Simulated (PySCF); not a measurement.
# O3 (ozone): levels of theory compared

Wanted: a comparison of 5 runs (HF/STO-3G, HF/def2-SVP, TPSS/cc-pVDZ, B3LYP/6-31G*, MP2/cc-pVDZ) of O3 (ozone). The job is set up through a Python script.

The calculation is run with PySCF 2.14.0.

**Experimental background.**

Q: Where does the antisymmetric stretch lie?
A: Infrared absorption in solid neon puts ν₃ at 1039 cm⁻¹ at 6.3 K [2] and at 1040.0 cm⁻¹ at 6.5 K [3]. Ozone formed when fragments of H₂O were deposited on a substrate at 10 K absorbs at 1040 cm⁻¹ [1]. These values agree within 1 cm⁻¹, although the surroundings differ.

Q: And the symmetric stretch?
A: A weak band at 1107 cm⁻¹, seen in neon at 6.3 K after laser vaporization of amorphous Mg₂SiO₄, is assigned to ν₁; the ν₁ + ν₃ combination was not seen [2].

Q: Can these bands be compared with harmonic frequencies?
A: Not directly. They are anharmonic fundamentals, and the harmonic values lie higher, by some 50 cm⁻¹ for ν₃ and 30 cm⁻¹ for ν₁.

Q: What are the rotational constants?
A: For gaseous ¹⁷O₃, high-resolution infrared spectra give A = 3.2955, B = 0.4154 and C = 0.3682 cm⁻¹ [4]. For ¹⁶O₃ the same paper quotes 3.5000, 0.4413 and 0.3909 cm⁻¹ from earlier work [4]. Both sets belong to the (001) state, with one quantum in ν₃, and so describe neither the ground state nor the equilibrium geometry. The heavier isotope accounts for the smaller constants of ¹⁷O₃.

Q: Where is the strong ultraviolet absorption?
A: The Hartley band was found at 257 nm in ozone ice, made at 22 K by irradiating a 1:1 mixture of solid O₂ and N₂ with 1 keV electrons [5]. This is a value for a molecular solid, not for the free molecule.

Sources

[1] "Water Formation through a Quantum Tunneling Surface Reaction, OH + H2, at 10 K" (2012, arXiv:1202.1035)
[2] "Cold condensation of dust in the ISM" (2015, arXiv:1502.00388)
[3] "Separate silicate and carbonaceous solids formed from mixed atomic and molecular species diffusing in neon ice" (2020, arXiv:2002.10728)
[4] "High Resolution Infrared Spectroscopy in Support of Ozone Atmospheric Monitoring and Validation of the Potential Energy Function" (2022, doi:10.3390/molecules27030911)
[5] "Vacuum ultraviolet photoabsorption spectroscopy of space-related ices: 1 keV electron irradiation of nitrogen- and oxygen-rich ices" (2020, arXiv:2008.01783)

This is context; the session makes no direct comparison.

### 1 The molecule

O3: 3 atoms, total charge 0, spin state singlet. SMILES: `O=[O+][O-]`. Geometry: relaxed at PBE0-D4/def2-TZVP.

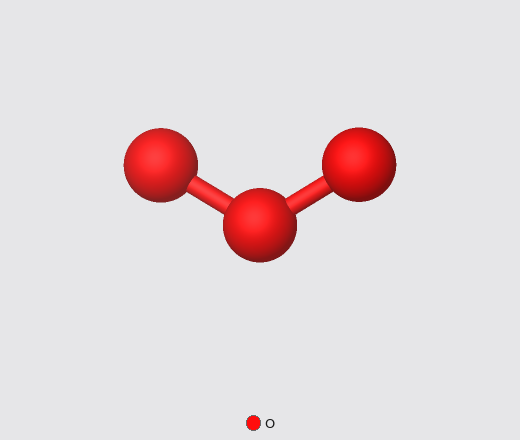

The structure, seen from a chosen angle (oxygen red).

### 2 Energy and gradient at HF/STO-3G (run 1)

run.py reads:

```python
import pyscf.grad
from pyscf import gto

molecule = gto.Mole()
molecule.atom = [
    ('O', (0.848700, -0.535900, 0.409500)),
    ('O', (-0.228900, -0.317600, -0.159400)),
    ('O', (-0.619800, 0.853500, -0.250100)),
]
molecule.verbose = 4
molecule.basis = 'sto-3g'
molecule.max_memory = 1860
molecule.build()

mf = molecule.RHF()
mf.conv_tol = 1e-10
mf.kernel()
if not mf.converged:
    mf = mf.newton().run(mf.mo_coeff, mf.mo_occ)

energy = mf.e_tot
print('E = %.10f Eh' % energy)
grad = mf.Gradients().kernel()
mf.analyze()
```

On the command line:

```bash
OMP_NUM_THREADS=1 python run.py
```

Standard output:

```text
PySCF version 2.14.0

[INPUT] num. atoms = 3
[INPUT] num. electrons = 24
[INPUT] charge = 0
[INPUT] spin (= nelec alpha-beta = 2S) = 0
[INPUT] symmetry False subgroup None
[INPUT] Mole.unit = angstrom
[INPUT] Symbol           X                Y                Z      unit          X                Y                Z       unit  Magmom
[INPUT]  1 O      0.848700000000  -0.535900000000   0.409500000000 AA    1.603810561918  -1.012704230154   0.773842848009 Bohr   0.0
[INPUT]  2 O     -0.228900000000  -0.317600000000  -0.159400000000 AA   -0.432558309913  -0.600177017162  -0.301222344256 Bohr   0.0
[INPUT]  3 O     -0.619800000000   0.853500000000  -0.250100000000 AA   -1.171252252005   1.612881247316  -0.472620503754 Bohr   0.0

nuclear repulsion = 70.6416483617444
number of shells = 9
number of NR pGTOs = 45
number of NR cGTOs = 15
basis = sto-3g
ecp = {}

[... 51 lines left out ...]
Total Energy =                        -221.281799943724621
[... 1 line left out ...]
One-electron Energy =                 -446.668066415788303
[... 1 line left out ...]
Two-electron Coulomb Energy =          179.414712130853871
[... 3 lines left out ...]
MO #1   energy= -20.667391114138   occ= 2
[... 1 line left out ...]
MO #3   energy= -20.3554462708532  occ= 2
[... 1 line left out ...]
MO #5   energy= -1.34025800159875  occ= 2
[... 1 line left out ...]
MO #7   energy= -0.71513544890893  occ= 2
[... 1 line left out ...]
MO #9   energy= -0.664600600582533 occ= 2
[... 1 line left out ...]
MO #11  energy= -0.389489086665414 occ= 2
[... 1 line left out ...]
MO #13  energy= 0.119453009033397  occ= 0
[... 1 line left out ...]
MO #15  energy= 0.695703007214655  occ= 0
[... 21 lines left out ...]
Dipole moment(X, Y, Z, Debye): -0.27809, -0.38581, -0.19365
```

Wall time 1.1 s (1 thread of Intel Xeon at 2.70GHz, shared host); peak memory 0.12 GiB.

### 3 Energy and gradient at HF/def2-SVP (run 2)

mol.xyz reads:

```xyz
3

O      0.848700    -0.535900     0.409500
O     -0.228900    -0.317600    -0.159400
O     -0.619800     0.853500    -0.250100
```

calc.py reads:

```python
import pyscf.grad
from pyscf import gto

mol = gto.M(
    atom='mol.xyz',
    verbose=4,
    charge=0,
    max_memory=1860,
    basis='def2-svp',
)

myscf = mol.RHF()
myscf.conv_tol = 1e-10
myscf.kernel()
if not myscf.converged:
    myscf = myscf.newton().run(myscf.mo_coeff, myscf.mo_occ)

etot = myscf.e_tot
print('E = %.10f Eh' % etot)
grad = myscf.Gradients().kernel()
myscf.analyze()
```

On the command line:

```bash
OMP_NUM_THREADS=1 python calc.py
```

Standard output:

```text
PySCF version 2.14.0

[INPUT] num. atoms = 3
[INPUT] num. electrons = 24
[INPUT] charge = 0
[INPUT] spin (= nelec alpha-beta = 2S) = 0
[INPUT] symmetry False subgroup None
[INPUT] Mole.unit = angstrom
[INPUT] Symbol           X                Y                Z      unit          X                Y                Z       unit  Magmom
[INPUT]  1 O      0.848700000000  -0.535900000000   0.409500000000 AA    1.603810561918  -1.012704230154   0.773842848009 Bohr   0.0
[INPUT]  2 O     -0.228900000000  -0.317600000000  -0.159400000000 AA   -0.432558309913  -0.600177017162  -0.301222344256 Bohr   0.0
[INPUT]  3 O     -0.619800000000   0.853500000000  -0.250100000000 AA   -1.171252252005   1.612881247316  -0.472620503754 Bohr   0.0

nuclear repulsion = 70.6416483617444
number of shells = 18
number of NR pGTOs = 72
number of NR cGTOs = 42
basis = def2-svp
ecp = {}

[... 57 lines left out ...]
One-electron Energy =                 -448.086044161317545
[... 6 lines left out ...]
MO #2   energy= -20.6953147327716  occ= 2
[... 4 lines left out ...]
MO #7   energy= -0.851564205980793 occ= 2
[... 4 lines left out ...]
MO #12  energy= -0.491658416239513 occ= 2
[... 4 lines left out ...]
MO #17  energy= 1.04872879348364   occ= 0
[... 4 lines left out ...]
MO #22  energy= 1.20844017372577   occ= 0
[... 4 lines left out ...]
MO #27  energy= 1.46585168083756   occ= 0
[... 4 lines left out ...]
MO #32  energy= 2.84744338279049   occ= 0
[... 4 lines left out ...]
MO #37  energy= 3.2319117343192    occ= 0
[... 4 lines left out ...]
MO #42  energy= 4.25244123817832   occ= 0
[... 9 lines left out ...]
pop of  0 O 3py           0.00446
pop of  0 O 3pz           0.00329
pop of  0 O 3dxy          0.00180
pop of  0 O 3dyz          0.00060
pop of  0 O 3dz^2         0.00165
pop of  0 O 3dxz          0.00387
pop of  0 O 3dx2-y2       0.00327
pop of  1 O 1s            1.99998
pop of  1 O 2s            1.57533
pop of  1 O 3s            0.00919
pop of  1 O 2px           1.28300
pop of  1 O 2py           1.39528
pop of  1 O 2pz           1.27123
pop of  1 O 3px           0.00944
pop of  1 O 3py           0.00983
pop of  1 O 3pz           0.00304
pop of  1 O 3dxy          0.00381
pop of  1 O 3dyz          0.00336
pop of  1 O 3dz^2         0.00323
pop of  1 O 3dxz          0.00404
pop of  1 O 3dx2-y2       0.00693
pop of  2 O 1s            1.99999
pop of  2 O 2s            1.81801
pop of  2 O 3s            0.01103
pop of  2 O 2px           1.72768
pop of  2 O 2py           1.11813
pop of  2 O 2pz           1.51145
pop of  2 O 3px           0.00441
pop of  2 O 3py           0.00646
pop of  2 O 3pz           0.00282
pop of  2 O 3dxy          0.00343
pop of  2 O 3dyz          0.00248
pop of  2 O 3dz^2         0.00155
pop of  2 O 3dxz          0.00026
pop of  2 O 3dx2-y2       0.00347
 ** Mulliken atomic charges  **
charge of    0O =     -0.21117
charge of    1O =      0.42232
charge of    2O =     -0.21115
Dipole moment(X, Y, Z, Debye): -0.44791, -0.62139, -0.31190
```

Run time: 2.2 s. Hardware: 1 thread of Intel Xeon at 2.70GHz, shared host; peak memory 0.12 GiB.

Runs 3 to 4 aren't shown in full; the table further down has their settings and results.

### 4 Energy and forces at MP2/cc-pVDZ (run 5)

job.py reads:

```python
from pyscf import gto, mp

molecule = gto.Mole()
molecule.atom = '''
O      0.848700    -0.535900     0.409500
O     -0.228900    -0.317600    -0.159400
O     -0.619800     0.853500    -0.250100
'''
molecule.charge = 0
molecule.max_memory = 1860
molecule.spin = 0
molecule.basis = 'cc-pvdz'
molecule.verbose = 4
molecule.build()

myscf = molecule.RHF()
myscf.conv_tol = 1e-10
myscf.kernel()
if not myscf.converged:
    myscf = myscf.newton().run(myscf.mo_coeff, myscf.mo_occ)

pt = mp.MP2(myscf, frozen=3).run()
e_tot = pt.e_tot
print('E(%s) = %.9f' % ('MP2', e_tot))
grad = pt.nuc_grad_method().kernel()
dip = myscf.dip_moment()
pop, q = myscf.mulliken_pop()
```

On the command line:

```bash
OMP_NUM_THREADS=1 python job.py
```

Standard output:

```text
PySCF version 2.14.0

[INPUT] num. atoms = 3
[INPUT] num. electrons = 24
[INPUT] charge = 0
[INPUT] spin (= nelec alpha-beta = 2S) = 0
[INPUT] symmetry False subgroup None
[INPUT] Mole.unit = angstrom
[INPUT] Symbol           X                Y                Z      unit          X                Y                Z       unit  Magmom
[INPUT]  1 O      0.848700000000  -0.535900000000   0.409500000000 AA    1.603810561918  -1.012704230154   0.773842848009 Bohr   0.0
[INPUT]  2 O     -0.228900000000  -0.317600000000  -0.159400000000 AA   -0.432558309913  -0.600177017162  -0.301222344256 Bohr   0.0
[INPUT]  3 O     -0.619800000000   0.853500000000  -0.250100000000 AA   -1.171252252005   1.612881247316  -0.472620503754 Bohr   0.0

nuclear repulsion = 70.6416483617444
number of shells = 15
number of NR pGTOs = 78
number of NR cGTOs = 42
basis = cc-pvdz
ecp = {}

[... 43 lines left out ...]
converged SCF energy = -224.275761672379
[... 15 lines left out ...]
Dipole moment(X, Y, Z, Debye): -0.43726, -0.60661, -0.30449
[... 7 lines left out ...]
pop of  0 O 3px           0.31942
pop of  0 O 3py           0.70326
pop of  0 O 3pz           0.50534
pop of  0 O 3dxy          0.00445
pop of  0 O 3dyz          0.00151
pop of  0 O 3dz^2         0.00451
pop of  0 O 3dxz          0.01114
pop of  0 O 3dx2-y2       0.00951
pop of  1 O 1s            2.00205
pop of  1 O 2s            0.92074
pop of  1 O 3s            0.86651
pop of  1 O 2px           0.88958
pop of  1 O 2py           0.98984
pop of  1 O 2pz           0.79145
pop of  1 O 3px           0.35688
pop of  1 O 3py           0.36365
pop of  1 O 3pz           0.47206
pop of  1 O 3dxy          0.01709
pop of  1 O 3dyz          0.01271
pop of  1 O 3dz^2         0.00986
pop of  1 O 3dxz          0.01256
pop of  1 O 3dx2-y2       0.02308
pop of  2 O 1s            2.00151
pop of  2 O 2s            0.90011
pop of  2 O 3s            1.01296
pop of  2 O 2px           1.06080
pop of  2 O 2py           0.70828
pop of  2 O 2pz           0.89319
pop of  2 O 3px           0.63522
pop of  2 O 3py           0.28867
pop of  2 O 3pz           0.60411
pop of  2 O 3dxy          0.00894
pop of  2 O 3dyz          0.00668
pop of  2 O 3dz^2         0.00446
pop of  2 O 3dxz          0.00069
pop of  2 O 3dx2-y2       0.01035
 ** Mulliken atomic charges  **
charge of    0O =     -0.13598
charge of    1O =      0.27195
charge of    2O =     -0.13597
```

Run time: 2.3 s. Hardware: 1 thread of Intel Xeon at 2.70GHz, shared host; peak memory 0.15 GiB.

### 5 Overview of the runs

| run | level | integration grid | Cartesian functions | energy (Eh) | dipole moment (D) of the reference | HOMO energy (eV) | LUMO energy (eV) | wall time |
| --- | --- | --- | --- | --- | --- | --- | --- | --- |
| 1 | HF/STO-3G | – | no | -221.281800 | 0.51 | -8.97 | 3.25 | 1.1 s |
| 2 | HF/def2-SVP | – | no | -224.069047 | 0.83 | -13.38 | -0.85 | 2.2 s |
| 3 | TPSS/cc-pVDZ | 5 | no | -225.477704 | 0.59 | -7.36 | -5.29 | 11 s |
| 4 | B3LYP/6-31G* (Cartesian functions) | 5 | yes | -225.404862 | 0.63 | -9.01 | -4.76 | 7.2 s |
| 5 | MP2/cc-pVDZ | – | no | -224.895130 | 0.81 | -13.18 | -0.62 | 2.3 s |

### 6 Summary of results

```
                                          quantity          value
                               run 5: total energy  -224.89513 Eh
       run 5: dipole moment (Hartree–Fock density)         0.81 D
        run 5: HOMO energy (Hartree–Fock orbitals)      -13.18 eV
        run 5: LUMO energy (Hartree–Fock orbitals)       -0.62 eV
      run 5: HOMO–LUMO gap (Hartree–Fock orbitals)       12.56 eV
run 5: correlation energy (3 core orbitals frozen)     -619.4 mEh
                   run 5: largest force on an atom     3.110 eV/Å
```

What this shows: Over runs 1, 2, 3, 4 the dipole moment (its size) runs from 0.51 D (HF/STO-3G) to 0.83 D (HF/def2-SVP). Over runs 1, 2, 3, 4 the HOMO–LUMO gap runs from 2.07 eV (TPSS/cc-pVDZ) to 12.53 eV (HF/def2-SVP). The two ends differ in method and basis. Totals of different functionals can't be ranked against each other. In run 1 the basis is minimal, so the values are rough. All runs together took 24 s, the longest 11 s.
